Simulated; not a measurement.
Ba2LuCu3O6

Input

```
crystal:
  lattice:
    - [3.85265756, 0.0, 0.0]
    - [0.0, 3.85265756, 0.0]
    - [0.0, 0.0, 11.88034016]
  atoms:
    - { symbol: Ba, position: [0.5, 0.5, 0.1957] }
    - { symbol: Ba, position: [0.5, 0.5, 0.8043] }
    - { symbol: Lu, position: [0.5, 0.5, 0.5] }
    - { symbol: Cu, position: [0.0, 0.0, 0.3636] }
    - { symbol: Cu, position: [0.0, 0.0, 0.6364] }
    - { symbol: Cu, position: [0.0, 0.0, 0.0] }
    - { symbol: O, position: [0.0, 0.0, 0.1521] }
    - { symbol: O, position: [0.0, 0.0, 0.8479] }
    - { symbol: O, position: [0.0, 0.5, 0.3816] }
    - { symbol: O, position: [0.5, 0.0, 0.3816] }
    - { symbol: O, position: [0.0, 0.5, 0.6184] }
    - { symbol: O, position: [0.5, 0.0, 0.6184] }
basis:
  ecutwfc: 420
kpoints:
  mp_grid: { grid: [8, 8, 4] }
hamiltonian:
  xc: pbesol
scf:
  occupations: { method: gaussian, width: 0.05 }
output:
  forces: true
  stress: true
  eigenvalues: true
  write_density: true
  write_potential: true
  elf: true
  volumetric_format: npy
relax:
  adjacent_minimum: "off"
  f_tol: 0.005
  max_steps: 80
  cell: { stress_tol: 0.05 }
```

Run with:

```sh
dft run input.yaml --threads 8 --pin off --max-ram 14336MiB --backend cpu --events-out ev --progress --plain --runs-dir out
```

Below, planes, directions and counts refer to the conventional cell (a = 3.81 Å, b = 3.81 Å, c = 11.79 Å, α = 90.00°, β = 90.00°, γ = 90.00°).

The fields are those of the run's last geometry, not of the input's.

Space group P4/mmm; computed without spin polarisation.

All numbers below come from DFT PBEsol, scalar-relativistic, plane waves, PAW.

The density is the valence pseudo-density of a PAW calculation; it isn't the true density close to the nuclei.

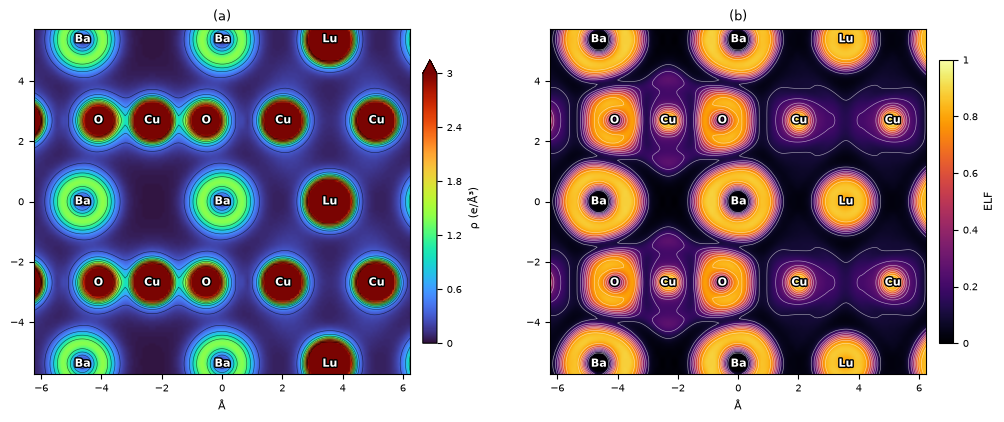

Figure 1. (a) valence charge density (pseudo); (b) electron localisation function on the (11̄0) plane of the conventional cell.

Q: Read the bonding off the picture.

A: The plane passes through Ba, Lu, Cu and O nuclei.
Cu–O (1.79 Å): the density is about 0.96 e/Å³ at the midpoint; the ELF peaks at about 0.80 in the valence shell of O, 0.6 Å from its nucleus, and is about 0.30 at the midpoint (no localised pair shows between them).
Ba–O (2.74 Å): ρ is about 0.24 e/Å³ halfway; the ELF is about 0.15 at the midpoint (no localised pair shows between them).
Between the atoms the lowest density in this plane is 0.02 e/Å³.
The features right at Ba, Lu and Cu lie inside the PAW spheres, where the map follows smoothed inner orbitals and isn't to be read closely.

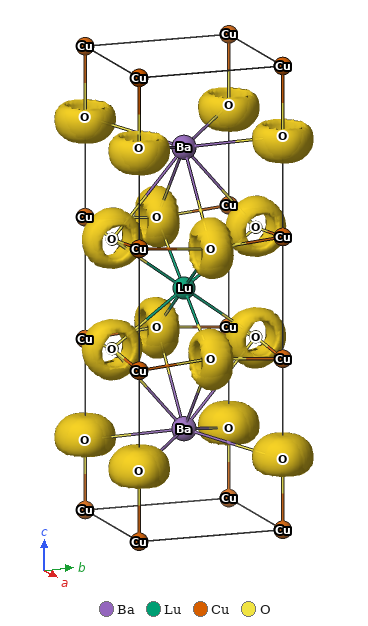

Figure 2. Isosurface of the ELF at 0.8 (yellow), seen slightly off an axis. Core shells and regions of very low density are left out. Sticks mark near contacts.

Q: Where are the electrons localised?

A: The surface consists of six regions wrapped around O (the valence shell of each), counted in one cell of 12 atoms. Regions shared between cells count once. Along the contacts the grid gives the following. Lu–O (2.36 Å): the ELF peaks at about 0.85 in the valence shell of O, 0.6 Å from its nucleus, and drops to about 0.10 between the two atoms: no localised pair shows between them.

Q: Does the calculation make it a metal, or give it a gap?

A: It is metallic or semimetallic at this level of theory: no gap opens; semilocal functionals without U, or without the true magnetic order, often close the gap of such compounds.

The PBEsol cell relaxation behind this (12 atoms in its input) took 2 min (wall time) on 8 threads of Arm Neoverse V1, with a peak memory of 1.3 GiB. The host was shared, so the time is rough. The program was a development build.
